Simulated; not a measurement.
# AlGeH₅ (singlet): inputs that go wrong at distance Al2–H7 = 1.301 Å

1 input is run for AlGeH₅ (singlet) as typed; the log has to tell whether the result can be used and what must change.

Method: the settings change from run to run; program: unnamed code, Gaussian basis.

**1. What is computed**

The geometry derives from a PBE0/def2-TZVP stationary point (not a proven minimum). One bond is set to the value named and the two fragments are kept rigid. No spin-orbit coupling is included. The filled d shell of Ge counts as core when cores are frozen.

7 atoms, charge 0, spin multiplicity 1.

Atoms are counted from 1 here; the program's logs count them from 0.

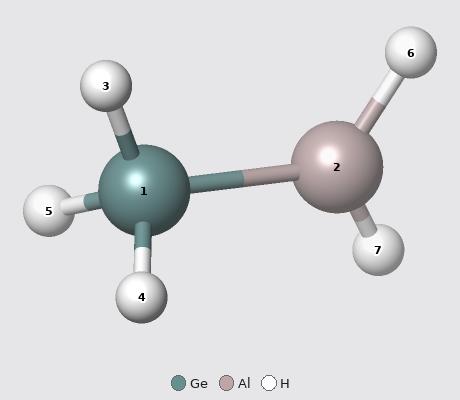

The geometry (germanium teal, aluminium light grey, hydrogen white); atoms are numbered from 1 in the order of the file.

**2. Try 1**

File in.yaml:

```yaml
crystal:
  periodic: [false, false, false]
  atoms:
    - {symbol: Ge, position_ang: [0.000000, -0.001509, 0.684022]}
    - {symbol: Al, position_ang: [0.000000, -0.001383, -1.794691]}
    - {symbol: H, position_ang: [0.000000, 1.406617, 1.308956]}
    - {symbol: H, position_ang: [1.232737, -0.741159, 1.245093]}
    - {symbol: H, position_ang: [-1.232737, -0.741159, 1.245093]}
    - {symbol: H, position_ang: [0.000000, 1.355767, -2.618720]}
    - {symbol: H, position_ang: [0.000000, -1.134302, -2.434297]}
basis:
  gaussian: {orbitals: cc-pVDZ}
correlation: {active_space: {window: {electrons: 2, orbitals: 2}, states: [{multiplicity: 1, irrep: Sigma, weights: [1]}]}}
scf: {lower_state_search: off}
```

On the command line:

```
dft run in.yaml --threads 1 --pin off --events-out ev --progress --plain --max-ram 2393MiB
```

Log:

```text
Functional definition: HF
  name "HF"
  cite "Fock, Z. Phys. 61, 126 (1930) doi:10.1007/BF01340294"
  parent pbe
  exchange = exact_x
  correlation = 0
these checks for a lower state are left out or cut short: stability, starts, cluster_reference, orbital_swaps, neighbouring_geometries, increment
the irreps are read with x along [-0.000, 1.000, 0.000], y along [0.000, 0.000, -1.000] and z along [-1.000, -0.000, -0.000] of the geometry given
1377 factors; integrals over basis functions are off by at most 1.9e-7 eV
mean field evaluation 1: about -63132.5595 eV, gradient 1.1e1 eV
mean field evaluation 2: about -63132.5621 eV, gradient 1.1e1 eV
mean field evaluation 4: about -63133.3416 eV, gradient 4.3e-1 eV
mean field evaluation 8: about -63133.3432 eV, gradient 1.1e-4 eV
mean field -63133.34318504 eV, -2320.1075687333 hartree, gradient 1.4e-6 eV, S^2 0.000000; 0 other end points of the search recorded, 0 dependent functions left out
reference -63133.34318504 eV, -2320.1075687333 hartree; 25, 25 occupied and 45, 45 virtual orbitals, 1377 factors
Error: the irrep Sigma is not accepted for these orbitals, which take A', A'', or 1 to 2
```

It took 1.5 s on 1 thread of Arm Neoverse V2, shared host.

**Diagnosis.** The run stopped with an error. The symmetry label isn't in the molecule's group. To mend it, name an irrep that the log lists.

**3. How the runs ended**

```
try                level                ended                                             cause   time
  1  CASSCF(2,2)/cc-pVDZ  stopped by an error  the symmetry label isn't in the molecule's group  1.5 s
```

1 stopped by an error.
